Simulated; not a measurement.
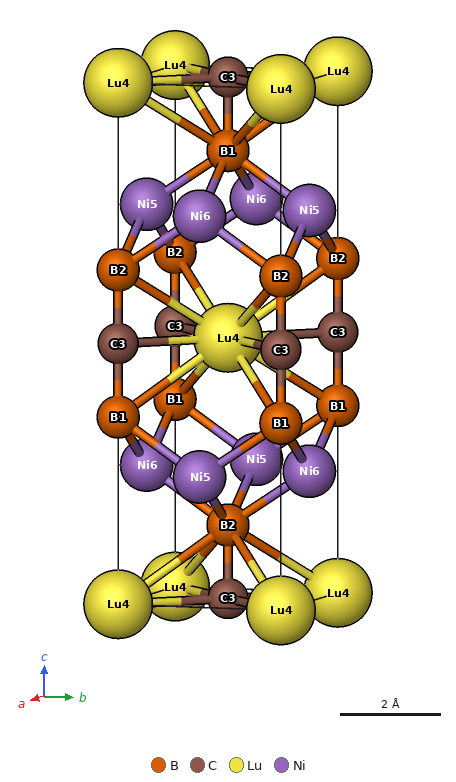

*The structure (ball-and-stick view of the cell 2 times as large as that of the calculation, set on its symmetry axes, seen slightly off an axis; atoms are numbered from 1 in the order of the input). An atom can appear more than once, as a periodic image.*

# Single-point calculation of LuNi$_{2}$B$_{2}$C

System: LuNi$_{2}$B$_{2}$C (I4/mmm, 6 atoms in the cell).
Method: DFT PBE, scalar-relativistic, plane waves, PAW, spin-polarised.

The structure derives from a Materials Project entry. Figures and captions count atoms from 1; the log counts them from 0 in places.

### The input
```yaml
crystal:
  lattice:
    - [-1.73876519, 1.73876519, 5.29070795]
    - [1.73876519, -1.73876519, 5.29070795]
    - [1.73876519, 1.73876519, -5.29070795]
  atoms:
    - { symbol: B, position: [0.359018, 0.359018, 0.0] }
    - { symbol: B, position: [0.640982, 0.640982, 0.0] }
    - { symbol: C, position: [0.5, 0.5, 0.0] }
    - { symbol: Lu, position: [0.0, 0.0, 0.0] }
    - { symbol: Ni, position: [0.75, 0.25, 0.5], spin: 0.8 }
    - { symbol: Ni, position: [0.25, 0.75, 0.5], spin: 0.8 }
basis:
  ecutwfc: 420
kpoints:
  mp_grid: { grid: [8, 8, 8] }
hamiltonian:
  xc: pbe
scf:
  occupations: { method: gaussian, width: 0.1 }
  lower_state_search: "off"
output:
  forces: true
  stress: true
  eigenvalues: true
  populations: true
magnetization:
  spin_polarized: true
```

Command:
```bash
dft run input.yaml --threads 8 --pin off --max-ram 14336MiB --backend cpu --events-out ev --progress --plain --runs-dir out
```

### What the program printed
```
basis.fft_grid_basis auto: the FFT boxes are laid along the combinations [[1, 0, 1], [0, 1, 1], [0, 0, 1]] of the cell's own vectors, 3.478, 3.478 and 5.834 Å long. The dense box has 24×24×40 points. Along the cell's own vectors, as sized, it would have 40×40×40, 2.78 times as many. Of the 16 symmetry operations that the crystal satisfies within crystal.symmetry.tolerance (time reversal apart; of a slab, those that keep its plane) the dense box along the cell's own vectors carries 16, and the one as laid loses 12 of those. basis.fft_grid_basis: typed keeps the cell's own vectors: state it where this run's energies or levels are differenced outside the engine with another run's, or held beside a run that keeps those vectors.
Lu: projections on atomic orbitals take those of the free atom [Kr 4d10] 4f14 5s2 5p6 5d1 6s2, of charge +0.00 (hamiltonian.pseudopotentials.projection_atoms); the dataset's partial waves leave at most 5.1e-5 of an orbital's norm unspanned inside its sphere
Engine: dft, aarch64-unknown-linux-gnu
Pseudopotentials: kind: paw
Pseudopotential: B, paw, valence charge 3, recommended cutoff 420 eV (normal), B.paw
Pseudopotential: C, paw, valence charge 4, recommended cutoff 420 eV (normal), C.paw
Pseudopotential: Lu, paw, valence charge 25, recommended cutoff 420 eV (normal), Lu.paw
Pseudopotential: Ni, paw, valence charge 18, recommended cutoff 420 eV (normal), Ni.paw
Functional definition: PBE
  parameter kappa = 0.804
  parameter beta = 0.06672455060314922
  exchange = pbe_x(kappa = kappa, mu = beta*pi^2/3)
  correlation = pbe_c(beta = beta)
Crystal: 6 atoms, lattice volume = 63.982 Å³
Basis set: ecut = 420 eV, 1257 PW (Γ), FFT grids on a1+a3, a2+a3, a3, exchange–correlation on 48×48×80 points (8 copies of the dense FFT grid, shifted against one another)
Bands: 44, of which v1, the nominal top of the filled ones, is band 36 counted from 1 (35 counted from 0)
Symmetry: 16 space group operations
Space group: I4/mmm (ITA 139), of the structure as read, at distance tolerance 4.0e-5 Å
Magnetic group: BNS 139.531 (UNI 1191), of the structure as read, at distance tolerance 4.0e-5 Å
k-points: 59 of 512
Non-local potential: B, projectors of the file, l = 0: 2, l = 1: 2, l = 2: 1
Non-local potential: C, projectors of the file, l = 0: 2, l = 1: 2, l = 2: 1
Non-local potential: Lu, projectors of the file, l = 0: 3, l = 1: 2, l = 2: 2, l = 3: 3
Non-local potential: Ni, projectors of the file, l = 0: 3, l = 1: 2, l = 2: 3, l = 3: 1
PAW form: soft (Blöchl's): semilocal exchange-correlation on the pseudo side does not see the compensation charge
PAW one-centre angular grid: B, 110 points (default); XC on 64 Gauss nodes
PAW one-centre angular grid: C, 110 points (default); XC on 64 Gauss nodes
PAW one-centre angular grid: Lu, 590 points (default); XC on 64 Gauss nodes
PAW one-centre angular grid: Ni, 590 points (default); XC on 64 Gauss nodes
Initial density: superposition of atomic densities (chi_scale 0.1, normalization cell, long waves kept (reshape's long-wave potential 0.04 eV rms))
Starting moments: Σ|m| = 1.6 μB on 2 of 6 sites
Initial wavefunctions: pseudopotential atomic-orbital guess
Functional: x = pbe(κ = 0.804, μ = 0.2195149727645171), c = pbe(β = 0.06672455060314922)
SCF iter   1: F=—  HF=-26980.638917 eV  |F-HF|=—  |Δ(HF+E_count)|=         —  Δρ=1.30e-1 (↑1.30e-1 ↓8.49e-2)  dr2=2.87e1  dr2_m=3.96e-1  M=0.784 μB ∫|m|=0.955 μB  β_m=0.30  ethr=3.10e-3  ⟨swp⟩=5.8  Hψ=22784  notcnv=0  defer=1
preconditioner: auto → Kerker (q_TF=auto, 2.776 Å⁻¹)  [metal: Δε(μ)=0.003 eV  Ē_g=11.228 eV  σ=0.100 eV  W_gap=0.02  n_scr=24 (ndim 8)  ℏωp=33.8 eV  f_vac=0.000  D(μ)=3.02/eV (n_scr^D=32)]
spin=Collinear: Kerker preconditioning applied to the charge; magnetization (m = ρ↑ − ρ↓) channel mixes plain (no charge-response kernel on spin).
SCF iter   2: F=—  HF=-26978.701103 eV  |F-HF|=—  |Δ(HF+E_count)|=    1.94e0  Δρ=9.85e-2 (↑3.73e-2 ↓9.85e-2)  dr2=6.77e0  dr2_m=7.38e-1  M=0.435 μB ∫|m|=0.512 μB  β_m=0.30  ethr=3.10e-3  ⟨swp⟩=4.4  Hψ=13199  notcnv=0  defer=262
SCF iter   3: F=—  HF=-26977.882856 eV  |F-HF|=—  |Δ(HF+E_count)|=   8.18e-1  Δρ=3.36e-2 (↑3.36e-2 ↓3.00e-2)  dr2=1.51e0  dr2_m=3.42e-1  M=0.417 μB ∫|m|=0.541 μB  β_m=0.30  ethr=3.10e-3  ⟨swp⟩=3.0  Hψ=11520  notcnv=0  defer=246
SCF iter   4: F=—  HF=-26977.596402 eV  |F-HF|=—  |Δ(HF+E_count)|=   2.86e-1  Δρ=2.90e-2 (↑1.66e-2 ↓2.90e-2)  dr2=1.97e-1  dr2_m=2.73e-1  M=0.323 μB ∫|m|=0.434 μB  β_m=0.30  ethr=2.12e-3  ⟨swp⟩=3.1  Hψ=10852  notcnv=0  defer=240
SCF iter   5: F=—  HF=-26977.594866 eV  |F-HF|=—  |Δ(HF+E_count)|=   1.54e-3  Δρ=2.34e-2 (↑1.30e-2 ↓2.34e-2)  dr2=9.84e-2  dr2_m=1.86e-1  M=0.272 μB ∫|m|=0.374 μB  β_m=0.30  ethr=2.78e-4  ⟨swp⟩=2.2  Hψ=9326  notcnv=0  defer=240
SCF iter   6: F=—  HF=-26977.592559 eV  |F-HF|=—  |Δ(HF+E_count)|=   2.31e-3  Δρ=1.47e-2 (↑1.46e-2 ↓1.47e-2)  dr2=7.89e-3  dr2_m=1.24e-1  M=0.231 μB ∫|m|=0.327 μB  β_m=0.30  ethr=1.39e-4  ⟨swp⟩=1.6  Hψ=6274  notcnv=0  defer=239
SCF iter   7: F=—  HF=-26977.605472 eV  |F-HF|=—  |Δ(HF+E_count)|=   1.29e-2  Δρ=1.51e-2 (↑1.51e-2 ↓9.23e-3)  dr2=1.86e-2  dr2_m=8.52e-2  M=0.198 μB ∫|m|=0.285 μB  β_m=0.30  ethr=1.11e-5  ⟨swp⟩=2.9  Hψ=9562  notcnv=0  defer=239
SCF iter   8: F=—  HF=-26977.609593 eV  |F-HF|=—  |Δ(HF+E_count)|=   4.12e-3  Δρ=1.12e-2 (↑1.12e-2 ↓8.87e-3)  dr2=3.85e-3  dr2_m=5.88e-2  M=0.171 μB ∫|m|=0.249 μB  β_m=0.30  ethr=1.11e-5  ⟨swp⟩=2.1  Hψ=8828  notcnv=0  defer=239
Mixer restart at iter 8: flushing history
spin-set hold released at iteration 8 (site moments contracting): the magnetisation degrees of freedom join the quasi-Newton model from the next iteration; the mixer history was flushed
SCF iter   9: F=—  HF=-26977.612714 eV  |F-HF|=—  |Δ(HF+E_count)|=   3.12e-3  Δρ=8.50e-3 (↑8.26e-3 ↓8.50e-3)  dr2=1.40e-4  dr2_m=4.11e-2  M=0.149 μB ∫|m|=0.217 μB  β_m=0.55  ethr=5.42e-6  ⟨swp⟩=1.8  Hψ=7274  notcnv=0  defer=239
SCF iter  10: F=—  HF=-26977.630762 eV  |F-HF|=—  |Δ(HF+E_count)|=   1.80e-2  Δρ=1.06e-2 (↑1.06e-2 ↓4.14e-3)  dr2=9.75e-2  dr2_m=6.43e-3  M=0.068 μB ∫|m|=0.103 μB  β_m=0.65  ethr=1.97e-7  ⟨swp⟩=4.2  Hψ=16387  notcnv=0  defer=239
SCF iter  11: F=—  HF=-26977.622068 eV  |F-HF|=—  |Δ(HF+E_count)|=   8.69e-3  Δρ=2.50e-3 (↑1.21e-3 ↓2.50e-3)  dr2=6.54e-3  dr2_m=3.28e-4  M=0.021 μB ∫|m|=0.037 μB  β_m=0.71  ethr=1.97e-7  ⟨swp⟩=4.0  Hψ=15695  notcnv=0  defer=239
SCF iter  12: F=—  HF=-26977.621689 eV  |F-HF|=—  |Δ(HF+E_count)|=   3.79e-4  Δρ=5.60e-4 (↑2.17e-4 ↓5.60e-4)  dr2=1.78e-4  dr2_m=5.79e-5  M=0.009 μB ∫|m|=0.017 μB  β_m=0.79  ethr=1.97e-7  ⟨swp⟩=2.3  Hψ=9975  notcnv=0  defer=239
SCF iter  13: F=—  HF=-26977.621784 eV  |F-HF|=—  |Δ(HF+E_count)|=   9.50e-5  Δρ=3.38e-4 (↑3.38e-4 ↓1.58e-4)  dr2=9.74e-5  dr2_m=1.11e-5  M=0.004 μB ∫|m|=0.007 μB  β_m=0.67  ethr=1.97e-7  ⟨swp⟩=3.1  Hψ=9501  notcnv=0  defer=239
SCF iter  14: F=—  HF=-26977.621751 eV  |F-HF|=—  |Δ(HF+E_count)|=   3.26e-5  Δρ=3.46e-4 (↑3.46e-4 ↓2.12e-4)  dr2=1.40e-4  dr2_m=4.35e-6  M=0.003 μB ∫|m|=0.005 μB  β_m=0.83  ethr=1.37e-7  ⟨swp⟩=3.1  Hψ=8622  notcnv=0  defer=239
SCF iter  15: F=—  HF=-26977.621742 eV  |F-HF|=—  |Δ(HF+E_count)|=   9.29e-6  Δρ=2.80e-5 (↑2.80e-5 ↓2.04e-5)  dr2=8.69e-8  dr2_m=3.17e-7  M=0.001 μB ∫|m|=0.001 μB  β_m=0.91  ethr=1.37e-7  ⟨swp⟩=1.9  Hψ=6682  notcnv=0  defer=240
SCF iter  16: F=—  HF=-26977.621749 eV  |F-HF|=—  |Δ(HF+E_count)|=   6.50e-6  Δρ=1.52e-5 (↑1.52e-5 ↓1.49e-5)  dr2=3.84e-7  dr2_m=7.36e-9  M=0.000 μB ∫|m|=0.000 μB  β_m=0.89  ethr=1.22e-10  ⟨swp⟩=14.2  Hψ=33860  notcnv=0
iter 17 did not close the SCF: its close was put off for a magnetic moment that had not settled (scf_convergence_deferred on its scf_iter line)
SCF iter  17: F=-26977.621749 eV  HF=-26977.621749 eV  |F-HF|=7.67e-9  |Δ(HF+E_count)|=   1.99e-8  Δρ=1.53e-6 (↑1.53e-6 ↓1.40e-6)  dr2=1.32e-9  dr2_m=7.96e-10  M=0.000 μB ∫|m|=0.000 μB  β_m=0.95  ethr=1.22e-10  ⟨swp⟩=3.6  Hψ=22433  notcnv=0
iter 18 did not close the SCF: its close was put off for a magnetic moment that had not settled (scf_convergence_deferred on its scf_iter line)
SCF iter  18: F=-26977.621749 eV  HF=-26977.621749 eV  |F-HF|=6.91e-11  |Δ(HF+E_count)|=   1.86e-9  Δρ=5.92e-7 (↑3.95e-7 ↓5.92e-7)  dr2=1.75e-10  dr2_m=9.01e-11  M=0.000 μB ∫|m|=0.000 μB  β_m=0.93  ethr=1.86e-12  ⟨swp⟩=2.1  Hψ=19027  notcnv=0
SCF iter  19: F=-26977.621749 eV  HF=-26977.621749 eV  |F-HF|=2.07e-10  |Δ(HF+E_count)|=  2.33e-10  Δρ=3.40e-7 (↑3.40e-7 ↓3.19e-7)  dr2=1.68e-10  dr2_m=6.52e-12  M=0.000 μB ∫|m|=0.000 μB  ethr=1.00e-12  ⟨swp⟩=1.7  Hψ=14399  notcnv=0
WARN: the starting moments were not kept: the SCF closed with an absolute magnetisation of 5.4e-6 μB, where they sum to 1.6 μB in size (2 sites). That is at most 0.1 of that sum. Measured as dr2_m measures the in/out step, that magnetisation stands 6.7e-12 eV from none, at or under the dr2_threshold of 1.0e-7 eV: it is no larger than a step whose dr2_m would equal this threshold. The system may hold no moment; this SCF shows only that its start led to no more than that. To try another start: raise the starting moments (crystal.atoms[].spin, magnetization.per_species, magnetization.initial_magnetization, or on a non-collinear deck that types none of these the spinor_matrix: blocks that start its atoms; where the total moment is fixed, keep their sum and leave initial_magnetization as it is; typed ones take the place of any that the run laid by itself, positive ones on a crystal's lanthanoids without a Hubbard term where scf.initial_density.shell_occupations: [] is typed) or, if the notice of its spin-set hold's release reads "site moments contracting" or "site moments show no strong build", lengthen the hold (scf.mixing.spin_hold: { on: { confirm: 4 } }). Each may lead to a state that holds a moment. A second SCF, from the converged charge density, with the starting moments and any scf.initial_density.shell_occupations laid on it anew, would have followed, and was not run: the deck does not ask for one (magnetization.retry_lost_moments is false, the default). To let it run, set magnetization.retry_lost_moments: true and run the deck again, where that key's refused combinations let it; where memory then withholds it, that run's warning says so.
SCF 1 converged in 19 iterations: F = -26977.621749 eV  dr2 = 1.68e-10
  greatest PAW one-centre occupation: 1.000 electrons in one spin orbital (limit 2), on the Ni atom at site 5 (counted from 0), in its partial waves of l = 1
```

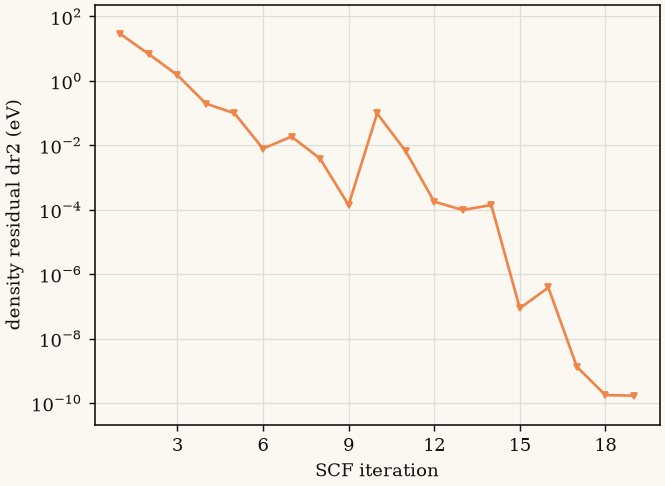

*Convergence of the self-consistent field: density residual dr2 against the SCF iteration.*

The residual falls unevenly and jumps up by a factor of two or more 3 times on the way down.

```
SCF converged after 19 iterations
Magnetization: 0.0000 μB (35.5000 up, 35.5000 down)
Absolute magnetization: 0.0000 μB (∫|ρ↑−ρ↓|, with the PAW one-centre terms)
Spin contamination: 0.0000 ħ² per cell (⟨S²⟩ above its minimum at these occupations)
Per-site moments (μB) at R_I (Å): [(2.831340597539336e-7, 0.6153630352706925), (2.831340599582515e-7, 0.6153630352706928), (-5.666390991754184e-7, 0.6153630352706925), (1.4336822483645148e-7, 1.0143314418105953), (7.758147202996717e-7, 0.8607340223345374), (7.758147199731438e-7, 0.8607340223345374)]
Free energy (F): -26977.621749 eV
Harris-Foulkes:  -26977.621749 eV  (|F-HF|=2.07e-10)
Internal energy: -26977.609122 eV  (E = F + TS)
E sigma→0 (E₀):  -26977.615435 eV
Entropy (-TS):   -0.012627 eV (-2.104 meV/atom)
Fermi energy:    16.081599 eV
--- Per-component energies (eV) ---
  E_band       = -519.696797
  E_kinetic    = 1175.136537
  E_local      = -14526.911115  (includes V_loc(G=0)·N_el)
  E_nonlocal   = 1890.148633
  E_hartree    = 6131.052797
  E_xc         = -503.971524
  E_vxc        = -618.040900  (∫ρ·V_xc dr)
  E_paw        = -10885.456424  (= ΣΔE_a)
  E_vpaw       = -702.135206  (= ΣTr[D̂ρ^β])
  E_aug_tail   = 0.000913  (compensation charges beyond the density's cutoff)
  E_ewald      = -10257.608941
  E_smearing   = -0.012627  (= −TS)
  E_closure    = -0.000000  (closes the sum)
  Σ components = -26977.621749   (vs F -26977.621749, Δ=0.00e0)
--- Forces (eV/Å), atoms counted from 1 ---
  atom   1  B      0.00000000     0.00000000    -0.09705096
  atom   2  B      0.00000000     0.00000000     0.09705096
  atom   3  C      0.00000000     0.00000000    -0.00000000
  atom   4  Lu    -0.00000000     0.00000000    -0.00000000
  atom   5  Ni     0.00000000    -0.00000000     0.00000000
  atom   6  Ni     0.00000000     0.00000000     0.00000000
  max |Σ_I F_I| component: 1.39e-17 eV/Å
--- Stress (GPa, compression-positive) ---
       -1.225159       0.000000       0.000000
        0.000000      -1.225159       0.000000
       -0.000000      -0.000000      -0.941042
  P = ⅓ Tr σ = -1.1305 GPa (-11.305 kbar)
--- Band table (eV; the first three rows and the last of 118) ---
  k-point 0 ↑: bands = ["-87.6095", "-87.5828", "-48.0746", "-48.0746", "-47.9542", "-47.9542", "-47.9539", "-47.9274", "-39.9328", "-10.6732", "-10.5699", "-10.5699", "2.0528", "7.1265", "7.1332", "10.7053", "11.0231", "11.0231", "11.2472", "11.2748", "11.2748", "11.3026", "11.3205", "11.9655", "11.9655", "12.3955", "13.2464", "13.8258", "13.8258", "14.3056", "14.9348", "14.9348", "14.9738", "15.4756", "15.4756", "15.6343", "15.7182", "15.9070", "20.1657", "20.2111", "20.4227", "22.2188", "22.2188", "22.6194"]
  k-point 1 ↑: bands = ["-87.6075", "-87.5847", "-48.0768", "-48.0554", "-47.9741", "-47.9525", "-47.9519", "-47.9293", "-39.9299", "-10.6628", "-10.6191", "-10.6075", "2.3606", "7.1305", "7.4452", "10.8092", "10.8561", "11.0565", "11.2469", "11.2753", "11.2791", "11.2875", "11.3172", "11.6104", "11.8846", "12.5511", "13.2644", "13.3239", "13.7211", "14.1053", "14.2640", "14.2768", "14.7477", "14.8313", "14.9502", "16.0693", "16.4223", "17.2571", "20.0950", "20.5307", "21.0214", "22.0930", "22.1084", "22.2114"]
  k-point 2 ↑: bands = ["-87.6028", "-87.5894", "-48.0821", "-48.0221", "-48.0089", "-47.9485", "-47.9472", "-47.9339", "-39.9228", "-10.7202", "-10.6977", "-10.6386", "2.9218", "7.2196", "8.1845", "10.3843", "11.1476", "11.2303", "11.2363", "11.2729", "11.2890", "11.3034", "11.3385", "11.3626", "11.6946", "12.0028", "12.7421", "13.0377", "13.3215", "13.8862", "14.0378", "14.1754", "14.4078", "14.4850", "14.5128", "16.1678", "16.2653", "19.7010", "19.8697", "20.7506", "20.9099", "21.0154", "21.1735", "21.8646"]
  k-point 58 ↓: bands = ["-87.6095", "-87.5828", "-48.0746", "-48.0746", "-47.9542", "-47.9542", "-47.9539", "-47.9274", "-39.9328", "-10.6782", "-10.5697", "-10.5697", "2.2586", "5.5348", "9.6332", "10.1219", "11.0772", "11.0772", "11.2591", "11.2980", "11.2980", "11.2986", "11.3809", "12.0832", "12.0832", "12.4055", "12.9578", "12.9578", "13.3538", "13.8273", "14.0195", "14.7388", "14.7388", "14.9756", "15.6343", "16.4684", "18.6062", "18.6062", "18.6298", "18.6298", "20.1555", "20.3889", "20.7184", "22.6503"]
--- Löwdin populations: 6 sites ---
  site symbol       q [e]    m [muB]
     0      B      3.6135     0.0000
     1      B      3.6135     0.0000
     2      C      4.4414    -0.0000
     3     Lu     24.3664     0.0000
     4     Ni     17.3213     0.0000
     5     Ni     17.3213     0.0000
  spilling = 0.004543 (of n_electrons = 71.000000)
```

### File populations.tsv
```
# site	symbol	l	j	q_up	q_dn
# orbitals = lowdin
# n_electrons = 71.000000
# spilling = 0.004543
# projection_atom_Lu: [Kr 4d10] 4f14 5s2 5p6 5d1 6s2
0	B	0_2S	-	0.472199	0.472199
0	B	1_2P	-	1.334549	1.334548
1	B	0_2S	-	0.472199	0.472199
1	B	1_2P	-	1.334549	1.334548
2	C	0_2S	-	0.508670	0.508670
2	C	1_2P	-	1.712051	1.712052
3	Lu	0_5S	-	0.990044	0.990044
3	Lu	0_6S	-	0.178399	0.178399
3	Lu	1_5P	-	2.993527	2.993527
3	Lu	2_5D	-	1.030160	1.030160
3	Lu	3_4F	-	6.991059	6.991059
4	Ni	0_3S	-	0.992361	0.992361
4	Ni	0_4S	-	0.264396	0.264396
4	Ni	1_3P	-	2.995514	2.995514
4	Ni	2_3D	-	4.408394	4.408394
5	Ni	0_3S	-	0.992361	0.992361
5	Ni	0_4S	-	0.264396	0.264396
5	Ni	1_3P	-	2.995514	2.995514
5	Ni	2_3D	-	4.408394	4.408394
```

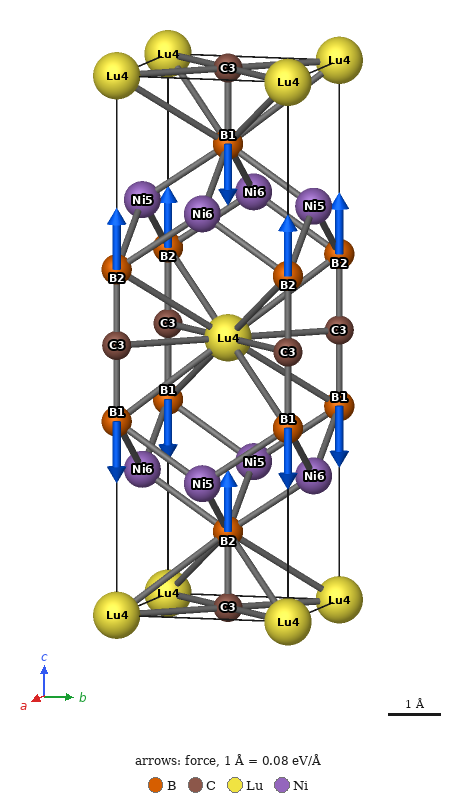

*Forces on the atoms as blue arrows (ball-and-stick view of the cell 2 times as large as that of the calculation, set on its symmetry axes, seen slightly off an axis; atoms are numbered from 1 in the order of the input).*

The largest act on B1, B2 (0.10 eV/Å). The geometry is not a stationary point of this energy.

### Summary

```json
{"quantity": "outcome", "value": "converged"}
{"quantity": "space group (tolerance 0.01 Å)", "value": "I4/mmm (139)"}
{"quantity": "electrons treated", "value": "71"}
{"quantity": "free energy", "value": "−26977.6217 eV"}
{"quantity": "Fermi energy", "value": "16.082 eV"}
{"quantity": "gap on the k-point mesh", "value": "none (metallic)"}
{"quantity": "net moment of the cell", "value": "0.00 μB"}
{"quantity": "integrated absolute moment", "value": "0.00 μB"}
{"quantity": "pressure", "value": "−1.13 GPa"}
{"quantity": "largest force (length of the vector)", "value": "0.097 eV/Å"}
{"quantity": "hardware", "value": "8 threads of Arm Neoverse V1, 24 GiB of memory available, shared host"}
{"quantity": "wall time", "value": "7.8 s (CPU time 54 s)"}
{"quantity": "peak memory", "value": "0.65 GiB"}
```

The electronic state found may not be the lowest one. Warnings of the run: some starting moments were not kept.
